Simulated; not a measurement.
# Unstable phonons of Ba

Ba (space group Pm3̄m, No. 221), a = 3.813 Å. The phonons were computed with PBEsol from force constants that density-functional perturbation theory gave on 4 × 4 × 4 wavevectors, at the computed lattice constants.

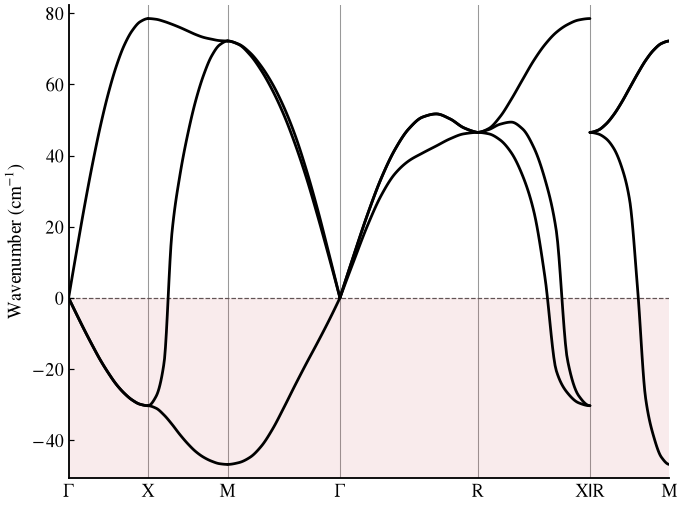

Imaginary frequencies are drawn below zero, as usual. Two branches dip below zero; the softest mode has 46.8i cm⁻¹, at M. A static lattice of this kind isn't a minimum of the energy with PBEsol: displacing the atoms along the softest mode lowers it. Interpolated over the whole Brillouin zone, roughly 24 % of the modes are imaginary. Vibrations at finite temperature, which this calculation leaves out, can still hold such a structure together.

Ba normally takes another structure (Im3̄m).

The underlying crystal structure is not the ambient form of Ba, or its cell was measured under non-ambient conditions.

Cost of the run (DFPT phonons, PBEsol, Ba, 1 atom, k-mesh 12×12×12, cutoff 420 eV, q-mesh 4×4×4): 2.8 min of wall time on 4 threads of Intel Xeon 6975P-C (Granite Rapids), shared host.
